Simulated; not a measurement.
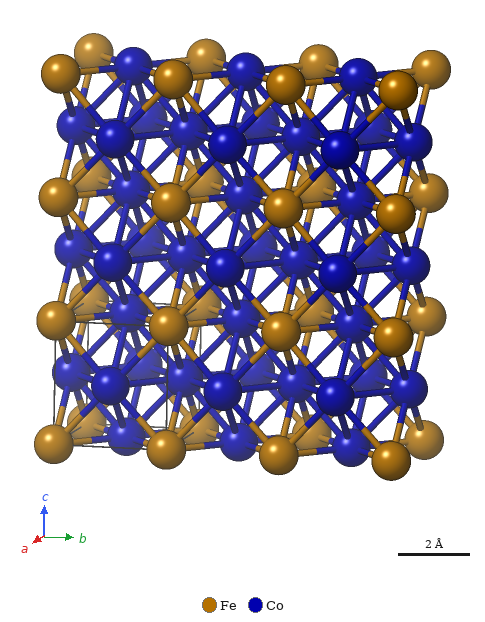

Figure 1. The structure (ball-and-stick view of the cell of the calculation, repeated 1 × 3 × 3, seen at an oblique angle). An atom can appear more than once, as a periodic image.

Single-point calculation, with input and output: FeCo$_{3}$

FeCo$_{3}$ (P1, 4 atoms in the cell), computed with DFT r2SCAN, scalar-relativistic, plane waves, PAW, spin-polarised.

The structure derives from a Materials Project entry. It belongs to a series of runs on one base structure; here: all atoms moved at random, sigma 0.02 A a component, cell strained at random, sigma 0.03. Figures and captions count atoms from 1; the log counts them from 0 in places.

### Input file
```yaml
crystal:
  lattice:
    - [3.3689570908, 0.0140747405, -0.0267724494]
    - [0.0140747405, 3.3203208657, 0.03319225]
    - [-0.0267724494, 0.03319225, 3.5472083448]
  atoms:
    - { symbol: Fe, position: [0.000378941, 0.0029290071, 0.0027307507], spin: 3.21 }
    - { symbol: Co, position: [0.4958088553, 0.4991721382, 0.0013484036], spin: 2.09 }
    - { symbol: Co, position: [0.4929158058, -0.0010012169, 0.4979881358], spin: 2.09 }
    - { symbol: Co, position: [0.0108963979, 0.4989000715, 0.49793271], spin: 2.09 }
basis:
  ecutwfc: 500
kpoints:
  mp_grid: { grid: [10, 10, 10] }
hamiltonian:
  xc: r2scan
scf:
  occupations: { method: gaussian, width: 0.15 }
output:
  forces: true
  stress: true
  eigenvalues: true
  populations: true
magnetization:
  spin_polarized: true
```

Run on 2 threads of AMD EPYC (Zen 5), 32 GiB of memory available, shared host.

Launch command:
```bash
dft run input.yaml --threads 2 --pin off --max-ram 5120MiB --backend cpu --events-out ev --progress --plain --runs-dir out
```

### Log
```
Engine: dft, x86_64-unknown-linux-gnu
Pseudopotentials: kind: paw
Pseudopotential: Fe, paw, valence charge 16, recommended cutoff 500 eV (meta_gga), Fe.paw
Pseudopotential: Co, paw, valence charge 17, recommended cutoff 500 eV (meta_gga), Co.paw
Functional definition: r2SCAN
  parameter k0 = 0.174
  parameter k1 = 0.065
  parameter a1 = 4.9479
  exchange = r2scan_x(k0 = k0, k1 = k1, a1 = a1)
  correlation = r2scan_c
Crystal: 4 atoms, lattice volume = 39.672 Å³
Basis set: ecut = 500 eV, 1001 PW (Γ), exchange–correlation on 100×100×108 points (64 copies of the dense FFT grid, shifted against one another)
Bands: 46, of which v1, the nominal top of the filled ones, is band 34 counted from 1 (33 counted from 0)
Symmetry: 1 space group operations
Space group: P1 (ITA 1), of the structure as read, at distance tolerance 3.4e-5 Å
Magnetic group: BNS 1.1 (UNI 1), of the structure as read, at distance tolerance 3.4e-5 Å
k-points: 504 of 1000 (time reversal used)
Non-local potential: Fe, projectors of the file, l = 0: 3, l = 1: 2, l = 2: 3, l = 3: 1
Non-local potential: Co, projectors of the file, l = 0: 3, l = 1: 2, l = 2: 3, l = 3: 1
PAW form: soft (Blöchl's): semilocal exchange-correlation on the pseudo side does not see the compensation charge
PAW frozen core: Fe, regenerated for the run's functional (the file was generated under x = pbe(κ = 0.804, μ = 0.2195149727645171), c = pbe(β = 0.06672455060314922))
PAW frozen core: Co, regenerated for the run's functional (the file was generated under x = pbe(κ = 0.804, μ = 0.2195149727645171), c = pbe(β = 0.06672455060314922))
PAW one-centre angular grid: Fe, 590 points (default); XC on 160 Gauss nodes
PAW one-centre angular grid: Co, 590 points (default); XC on 160 Gauss nodes
Initial density: superposition of atomic densities (chi_scale 0.1, normalization cell)
Starting moments: Σ|m| = 9.48 μB on 4 of 4 sites
Initial wavefunctions: pseudopotential atomic-orbital guess
Functional: x = r2scan, c = r2scan; τ floored in thin density (d = 2e-4 eV/Å³)
SCF iter   1: F=—  HF=-19877.560111 eV  |F-HF|=—  |Δ(HF+E_count)|=         —  Δρ=1.01e-1 (↑4.34e-2 ↓1.01e-1)  dr2=4.62e0  dr2_τ=3.75e-2  dr2_m=4.39e-1  M=8.534 μB ∫|m|=8.868 μB  β_m=1.00  ethr=3.10e-3  ⟨swp⟩=5.5  Hψ=151471  notcnv=0  defer=412
Mixer restart at iter 1: flushing history
preconditioner: auto → Kerker (q_TF=auto, 2.977 Å⁻¹)  [metal: Δε(μ)=0.002 eV  Ē_g=10.446 eV  σ=0.150 eV  W_gap=0.01  n_scr=18 (ndim 8)  ℏωp=34.9 eV  f_vac=0.000  D(μ)=3.65/eV (n_scr^D=40)]
spin=Collinear: Kerker preconditioning applied to the charge; magnetization (m = ρ↑ − ρ↓) channel mixes plain (no charge-response kernel on spin).
SCF iter   2: F=—  HF=-19876.900828 eV  |F-HF|=—  |Δ(HF+E_count)|=   6.59e-1  Δρ=2.97e-2 (↑1.24e-2 ↓2.97e-2)  dr2=4.46e-1  dr2_τ=3.66e-2  dr2_m=4.61e-2  M=8.325 μB ∫|m|=9.076 μB  β_m=1.00  ethr=3.10e-3  ⟨swp⟩=2.7  Hψ=80129  notcnv=0  defer=3904  κ⁻¹=1.0e0(r=1)
SCF iter   3: F=—  HF=-19878.301052 eV  |F-HF|=—  |Δ(HF+E_count)|=    1.40e0  Δρ=1.34e-2 (↑9.60e-3 ↓1.34e-2)  dr2=6.71e-2  dr2_τ=2.39e-3  dr2_m=4.33e-3  M=8.154 μB ∫|m|=9.104 μB  β_m=1.00  ethr=6.65e-4  ⟨swp⟩=2.2  Hψ=65174  notcnv=0  defer=3917  κ⁻¹=3.7e-2(r=2)
SCF iter   4: F=—  HF=-19878.602011 eV  |F-HF|=—  |Δ(HF+E_count)|=         —  Δρ=2.56e-2 (↑1.16e-2 ↓2.56e-2)  dr2=2.55e-1  dr2_τ=1.39e-3  dr2_m=4.10e-2  M=8.347 μB ∫|m|=9.239 μB  β_m=1.00  ethr=1.00e-4  ⟨swp⟩=2.0  Hψ=73938  notcnv=0  defer=3938
Mixer restart at iter 4: flushing history
SCF iter   5: F=—  HF=-19880.230408 eV  |F-HF|=—  |Δ(HF+E_count)|=    1.63e0  Δρ=5.85e-2 (↑3.02e-2 ↓5.85e-2)  dr2=1.57e0  dr2_τ=4.24e-3  dr2_m=1.12e-1  M=7.938 μB ∫|m|=8.891 μB  β_m=1.00  ethr=7.46e-5  ⟨swp⟩=2.0  Hψ=89801  notcnv=0  defer=3908
SCF iter   6: F=—  HF=-19880.107022 eV  |F-HF|=—  |Δ(HF+E_count)|=   1.23e-1  Δρ=2.19e-2 (↑1.42e-2 ↓2.19e-2)  dr2=3.29e-1  dr2_τ=1.63e-2  dr2_m=6.22e-3  M=7.872 μB ∫|m|=8.809 μB  β_m=1.00  ethr=7.46e-5  ⟨swp⟩=2.4  Hψ=97747  notcnv=0  defer=3965  κ⁻¹=1.0e0(r=1)
SCF iter   7: F=—  HF=-19880.178339 eV  |F-HF|=—  |Δ(HF+E_count)|=   7.13e-2  Δρ=6.91e-3 (↑6.21e-3 ↓6.91e-3)  dr2=5.59e-2  dr2_τ=3.48e-4  dr2_m=9.57e-5  M=7.825 μB ∫|m|=8.748 μB  β_m=1.00  ethr=7.46e-5  ⟨swp⟩=2.0  Hψ=89708  notcnv=0  defer=3965  κ⁻¹=5.3e-2(r=2)
SCF iter   8: F=—  HF=-19880.189265 eV  |F-HF|=—  |Δ(HF+E_count)|=   1.09e-2  Δρ=3.94e-3 (↑3.71e-3 ↓3.94e-3)  dr2=1.80e-2  dr2_τ=2.77e-4  dr2_m=4.00e-5  M=7.800 μB ∫|m|=8.715 μB  β_m=1.00  ethr=7.46e-5  ⟨swp⟩=1.2  Hψ=52043  notcnv=0  defer=3965  κ⁻¹=2.1e-3(r=3)
SCF iter   9: F=—  HF=-19880.182031 eV  |F-HF|=—  |Δ(HF+E_count)|=   7.23e-3  Δρ=2.91e-3 (↑2.24e-3 ↓2.91e-3)  dr2=2.63e-3  dr2_τ=1.21e-4  dr2_m=8.89e-5  M=7.771 μB ∫|m|=8.673 μB  β_m=1.00  ethr=2.69e-5  ⟨swp⟩=2.0  Hψ=76239  notcnv=0  defer=3966  κ⁻¹=8.4e-4(r=4)
SCF iter  10: F=—  HF=-19880.184702 eV  |F-HF|=—  |Δ(HF+E_count)|=   2.67e-3  Δρ=2.53e-3 (↑2.05e-3 ↓2.53e-3)  dr2=3.63e-3  dr2_τ=3.00e-5  dr2_m=6.67e-5  M=7.769 μB ∫|m|=8.667 μB  β_m=1.00  ethr=3.93e-6  ⟨swp⟩=2.0  Hψ=84015  notcnv=0  defer=3965  κ⁻¹=5.3e-5(r=5)
SCF iter  11: F=—  HF=-19880.187815 eV  |F-HF|=—  |Δ(HF+E_count)|=   3.11e-3  Δρ=6.23e-4 (↑4.33e-4 ↓6.23e-4)  dr2=3.65e-4  dr2_τ=5.41e-6  dr2_m=6.13e-6  M=7.787 μB ∫|m|=8.690 μB  β_m=1.00  ethr=3.93e-6  ⟨swp⟩=2.0  Hψ=78519  notcnv=0  defer=3965  κ⁻¹=2.4e-5(r=6)
SCF iter  12: F=—  HF=-19880.187650 eV  |F-HF|=—  |Δ(HF+E_count)|=   1.65e-4  Δρ=4.72e-4 (↑3.35e-4 ↓4.72e-4)  dr2=1.68e-4  dr2_τ=1.16e-6  dr2_m=7.03e-6  M=7.787 μB ∫|m|=8.691 μB  β_m=1.00  ethr=5.45e-7  ⟨swp⟩=2.1  Hψ=64314  notcnv=0  defer=3965  κ⁻¹=1.9e-5(r=7)
SCF iter  13: F=—  HF=-19880.188124 eV  |F-HF|=—  |Δ(HF+E_count)|=   4.74e-4  Δρ=2.09e-4 (↑2.01e-4 ↓2.09e-4)  dr2=3.81e-5  dr2_τ=4.86e-7  dr2_m=8.08e-7  M=7.780 μB ∫|m|=8.682 μB  β_m=1.00  ethr=2.50e-7  ⟨swp⟩=2.0  Hψ=80106  notcnv=0  defer=3965  κ⁻¹=6.1e-6(r=8)
SCF iter  14: F=—  HF=-19880.188097 eV  |F-HF|=—  |Δ(HF+E_count)|=   2.69e-5  Δρ=1.54e-4 (↑1.43e-4 ↓1.54e-4)  dr2=1.67e-5  dr2_τ=1.42e-7  dr2_m=1.21e-7  M=7.779 μB ∫|m|=8.681 μB  β_m=1.00  ethr=5.69e-8  ⟨swp⟩=2.0  Hψ=62382  notcnv=0  defer=3965  κ⁻¹=1.0e-5(r=8)
SCF iter  15: F=—  HF=-19880.188151 eV  |F-HF|=—  |Δ(HF+E_count)|=   5.44e-5  Δρ=8.07e-5 (↑4.48e-5 ↓8.07e-5)  dr2=4.86e-6  dr2_τ=3.25e-8  dr2_m=1.71e-7  M=7.780 μB ∫|m|=8.682 μB  β_m=1.00  ethr=2.50e-8  ⟨swp⟩=2.0  Hψ=78473  notcnv=0  defer=3965  κ⁻¹=5.3e-6(r=8)
SCF iter  16: F=—  HF=-19880.188152 eV  |F-HF|=—  |Δ(HF+E_count)|=   1.12e-6  Δρ=3.94e-5 (↑2.44e-5 ↓3.94e-5)  dr2=1.14e-6  dr2_τ=1.10e-8  dr2_m=4.88e-8  M=7.781 μB ∫|m|=8.683 μB  β_m=1.00  ethr=7.26e-9  ⟨swp⟩=2.0  Hψ=70470  notcnv=0  defer=3965  κ⁻¹=1.0e-6(r=8)
SCF iter  17: F=—  HF=-19880.188152 eV  |F-HF|=—  |Δ(HF+E_count)|=   3.33e-7  Δρ=2.79e-5 (↑1.82e-5 ↓2.79e-5)  dr2=4.33e-7  dr2_τ=3.12e-9  dr2_m=1.64e-8  M=7.781 μB ∫|m|=8.683 μB  β_m=1.00  ethr=1.70e-9  ⟨swp⟩=2.0  Hψ=73112  notcnv=0  defer=3965  κ⁻¹=2.5e-6(r=8)
SCF iter  18: F=—  HF=-19880.188153 eV  |F-HF|=—  |Δ(HF+E_count)|=   1.21e-6  Δρ=1.17e-5 (↑6.41e-6 ↓1.17e-5)  dr2=7.35e-8  dr2_τ=8.66e-10  dr2_m=7.60e-9  M=7.781 μB ∫|m|=8.683 μB  β_m=1.00  ethr=6.46e-10  ⟨swp⟩=2.0  Hψ=80341  notcnv=0  defer=3965  κ⁻¹=6.4e-6(r=8)
SCF iter  19: F=—  HF=-19880.188153 eV  |F-HF|=—  |Δ(HF+E_count)|=   2.91e-8  Δρ=6.01e-6 (↑4.49e-6 ↓6.01e-6)  dr2=1.27e-8  dr2_τ=3.71e-10  dr2_m=2.96e-9  M=7.781 μB ∫|m|=8.683 μB  β_m=1.00  ethr=1.10e-10  ⟨swp⟩=1.4  Hψ=49224  notcnv=0  defer=3965  κ⁻¹=2.7e-6(r=8)
SCF iter  20: F=—  HF=-19880.188154 eV  |F-HF|=—  |Δ(HF+E_count)|=   2.54e-7  Δρ=4.29e-6 (↑2.16e-6 ↓4.29e-6)  dr2=9.79e-9  dr2_τ=7.28e-11  dr2_m=6.63e-10  M=7.781 μB ∫|m|=8.683 μB  β_m=1.00  ethr=1.90e-11  ⟨swp⟩=2.0  Hψ=78322  notcnv=0  defer=3965  κ⁻¹=8.0e-7(r=8)
SCF iter  21: F=-19880.188154 eV  HF=-19880.188154 eV  |F-HF|=2.10e-9  |Δ(HF+E_count)|=   2.21e-8  Δρ=2.46e-6 (↑1.14e-6 ↓2.46e-6)  dr2=3.64e-9  dr2_τ=3.88e-11  dr2_m=2.17e-10  M=7.781 μB ∫|m|=8.683 μB  ethr=1.46e-11  ⟨swp⟩=7.1  Hψ=198923  notcnv=0
SCF 1 converged in 21 iterations: F = -19880.188154 eV  dr2 = 3.64e-9
  greatest PAW one-centre occupation: 1.005 electrons in one spin orbital (limit 2), on the Fe atom at site 0 (counted from 0), in its partial waves of l = 1
```

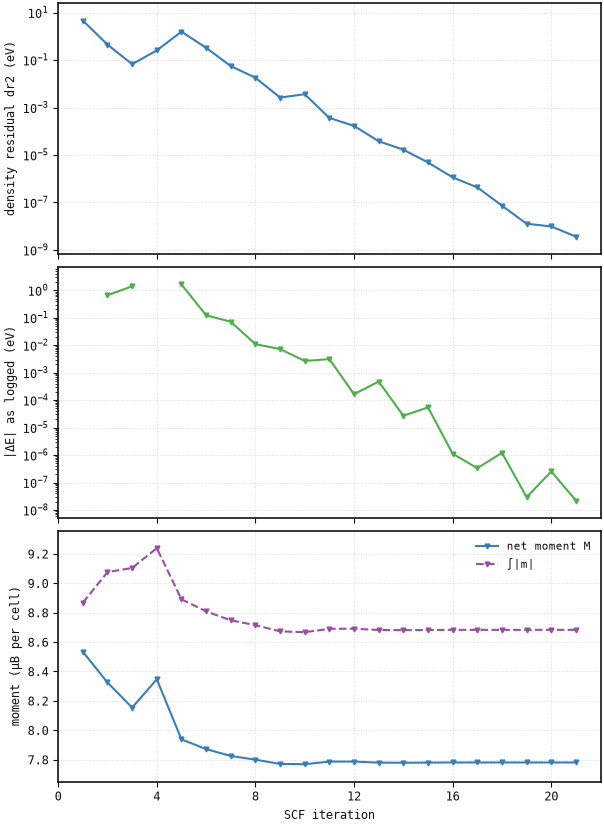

Figure 2. Convergence of the self-consistent field: density residual dr2, size of the energy change and magnetic moment against the SCF iteration. The residual falls unevenly and jumps up by a factor of two or more 2 times on the way down. The net moment goes from 8.5 to 7.8 μB per cell.

```
this state was not tested for a lower state beside it, because the mixer in use, unlike msr1, does not test its closes by its own steps (another_mixer; see scf.mixing.algorithm and scf.lower_state_search)
SCF converged after 21 iterations
Magnetization: 7.7806 μB (37.3903 up, 29.6097 down)
Absolute magnetization: 8.6888 μB (∫|ρ↑−ρ↓|, with the PAW one-centre terms)
Spin contamination: 0.2256 ħ² per cell (⟨S²⟩ above its minimum at these occupations)
Per-site moments (μB) at R_I (Å): [(2.7474323804822314, 0.9707465081496371), (1.8083832472485903, 0.9707465081496371), (1.8158695395197795, 0.9539078879993886), (1.8135668808416199, 0.9539078879993886)]
Free energy (F): -19880.188154 eV
Harris-Foulkes:  -19880.188154 eV  (|F-HF|=2.10e-9)
Internal energy: -19880.160909 eV  (E = F + TS)
E sigma→0 (E₀):  -19880.174531 eV
Entropy (-TS):   -0.027245 eV (-6.811 meV/atom)
Fermi energy:    21.240166 eV
--- Per-component energies (eV) ---
  E_band       = -887.718241
  E_kinetic    = 1725.968303
  E_local      = -10037.035851  (includes V_loc(G=0)·N_el)
  E_nonlocal   = 1593.514645
  E_hartree    = 4244.210958
  E_xc         = -590.952699
  E_vxc        = -865.163553  (∫ρ·V_xc dr)
  E_paw        = -5953.992810  (= ΣΔE_a)
  E_vpaw       = -1850.179171  (= ΣTr[D̂ρ^β])
  E_aug_tail   = 0.000372  (compensation charges beyond the density's cutoff)
  E_vtau       = 56.757971  (kinetic-family band-sum trace: ∫τ·v_τ [+ j·A + Jᵃ·Aᵃ] dr)
  E_ewald      = -10860.698733
  E_core_change = -1.175094  (= ΣΔE_core)
  E_smearing   = -0.027245  (= −TS)
  E_closure    = 0.000000  (closes the sum)
  Σ components = -19880.188154   (vs F -19880.188154, Δ=0.00e0)
--- Forces (eV/Å), atoms counted from 1 ---
  atom   1  Fe    -0.37676394    -0.18310503    -0.26539599
  atom   2  Co     0.45875299     0.11455918    -0.15612583
  atom   3  Co     0.68443707    -0.03950211     0.22359901
  atom   4  Co    -0.76641476     0.10804602     0.19792470
  max |Σ_I F_I| component: 1.14e-5 eV/Å
--- Stress (GPa, compression-positive) ---
       31.487913      -1.885411       2.477453
       -1.885400      31.915247      -3.380259
        2.477490      -3.380303      24.228508
  P = ⅓ Tr σ = 29.2106 GPa (292.106 kbar)
--- Band table (eV; the first three rows and the last of 1008) ---
  k-point 0 ↑: bands = ["-79.1396", "-79.0574", "-79.0474", "-71.2766", "-41.1432", "-41.1240", "-41.0565", "-40.8473", "-40.8313", "-40.8001", "-40.7918", "-40.7872", "-40.7402", "-36.0065", "-35.9612", "-35.9506", "11.1206", "14.5132", "14.5333", "14.6298", "15.3777", "15.4117", "15.4738", "17.4318", "17.8356", "17.9712", "18.5552", "18.9605", "19.6366", "19.7529", "19.7627", "20.1226", "20.1861", "20.3996", "20.4790", "20.4871", "20.7696", "22.8562", "24.1996", "24.5882", "30.7687", "32.1423", "32.5600", "36.2433", "36.5862", "37.1100"]
  k-point 1 ↑: bands = ["-79.1384", "-79.0574", "-79.0486", "-71.2766", "-41.1407", "-41.1216", "-41.0500", "-40.8480", "-40.8327", "-40.8012", "-40.7930", "-40.7883", "-40.7460", "-36.0075", "-35.9614", "-35.9509", "11.2579", "14.5690", "14.6041", "14.6785", "15.4425", "15.4771", "15.5189", "17.3832", "17.8844", "18.0117", "18.4977", "18.9753", "19.5716", "19.6664", "19.7198", "19.8702", "19.9330", "20.2819", "20.3577", "20.4906", "20.7696", "22.2266", "24.6111", "24.9855", "31.5828", "32.1520", "32.5621", "35.8308", "36.1409", "36.6122"]
  k-point 2 ↑: bands = ["-79.1353", "-79.0574", "-79.0516", "-71.2766", "-41.1340", "-41.1153", "-41.0312", "-40.8502", "-40.8367", "-40.8053", "-40.7976", "-40.7903", "-40.7611", "-36.0103", "-35.9621", "-35.9516", "11.6614", "14.6793", "14.8019", "14.8434", "15.6331", "15.6434", "15.6830", "17.2376", "18.0282", "18.1340", "18.3387", "19.0093", "19.1757", "19.2370", "19.3994", "19.4926", "19.6626", "20.0522", "20.1071", "20.4920", "20.7695", "20.8641", "25.6029", "25.9600", "32.1745", "32.5641", "33.5174", "34.6484", "34.9727", "35.7432"]
  k-point 503 ↓: bands = ["-76.1480", "-76.1427", "-76.1269", "-67.0491", "-38.3401", "-38.1874", "-38.1415", "-38.1320", "-37.9104", "-37.8685", "-37.8599", "-37.8535", "-37.8176", "-31.8087", "-31.7917", "-31.7881", "16.0031", "16.0179", "16.0399", "16.0871", "19.7366", "19.7966", "19.9064", "20.0026", "20.0609", "20.1526", "20.2187", "20.4460", "20.5069", "20.5900", "20.6728", "20.7421", "22.8178", "22.9589", "22.9954", "23.3647", "23.3897", "23.4637", "23.5158", "23.6392", "29.6911", "29.7563", "29.9245", "30.2780", "42.6757", "43.0341"]
--- Löwdin populations: 4 sites ---
  site symbol       q [e]    m [muB]
     0     Fe     15.7797     2.7784
     1     Co     16.7639     1.7850
     2     Co     16.7587     1.7935
     3     Co     16.7604     1.7907
  spilling = 0.013991 (of n_electrons = 67.000000)
```

### File populations.tsv
```
# site	symbol	l	j	q_up	q_dn
# orbitals = lowdin
# n_electrons = 67.000000
# spilling = 0.013991
0	Fe	0_3S	-	0.991061	0.991743
0	Fe	0_4S	-	0.458345	0.490975
0	Fe	1_3P	-	2.998218	2.997925
0	Fe	2_3D	-	4.831416	2.020011
1	Co	0_3S	-	0.991526	0.991713
1	Co	0_4S	-	0.453890	0.499879
1	Co	1_3P	-	2.998545	2.998010
1	Co	2_3D	-	4.830509	2.999831
2	Co	0_3S	-	0.991605	0.991862
2	Co	0_4S	-	0.455117	0.500706
2	Co	1_3P	-	2.998557	2.998142
2	Co	2_3D	-	4.830783	2.991898
3	Co	0_3S	-	0.991583	0.991824
3	Co	0_4S	-	0.454928	0.500401
3	Co	1_3P	-	2.998551	2.998113
3	Co	2_3D	-	4.830482	2.994480
```

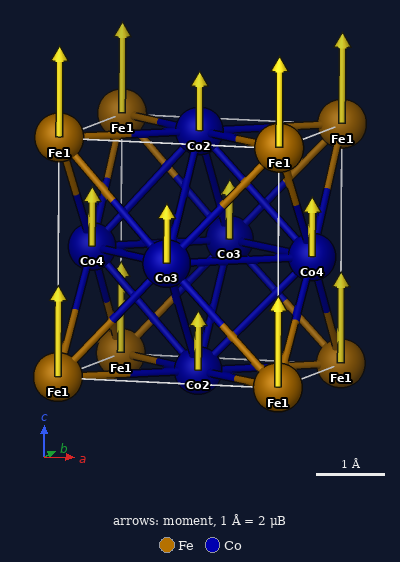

Figure 3. Magnetic moments of the sites as yellow arrows (ball-and-stick view of the cell of the calculation, seen slightly off an axis; atoms are numbered from 1 in the order of the input); small moments hardly show. The run is collinear, so the axis drawn is arbitrary. Site moments: Fe1 (2.75 μB); Co3 (1.82 μB); Co2, Co4 (1.81 μB). They are counted near the atoms and needn't add up to the moment of the cell.

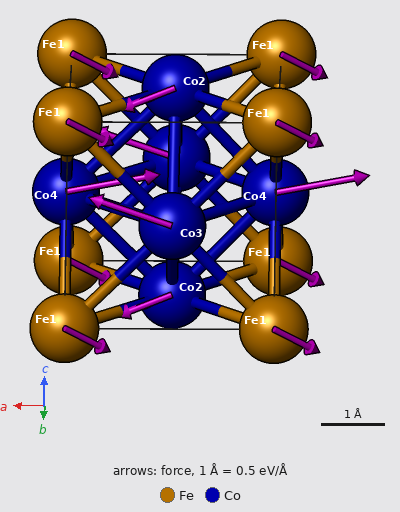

Figure 4. Forces on the atoms as pink arrows (ball-and-stick view of the cell of the calculation, seen at an oblique angle; atoms are numbered from 1 in the order of the input). The largest act on Co4 (0.80 eV/Å); Co3 (0.72 eV/Å); Co2 (0.50 eV/Å); Fe1 (0.50 eV/Å). The geometry is not a stationary point of this energy.

### Results in brief

```csv
quantity,value
outcome,converged
space group (tolerance 0.01 Å),P1 (1)
electrons treated,67
free energy,−19880.1882 eV
Fermi energy,21.240 eV
gap on the k-point mesh,none (metallic)
net moment of the cell,7.78 μB
integrated absolute moment,8.69 μB
pressure,29.21 GPa
largest force (length of the vector),0.799 eV/Å
wall time,3 min (CPU time 5.8 min)
peak memory,1.9 GiB
```

The electronic state found may not be the lowest one. Warnings of the run: the state was not tested for a lower one. The cell is under a pressure of 29 GPa at this level, so it is not at its equilibrium volume.
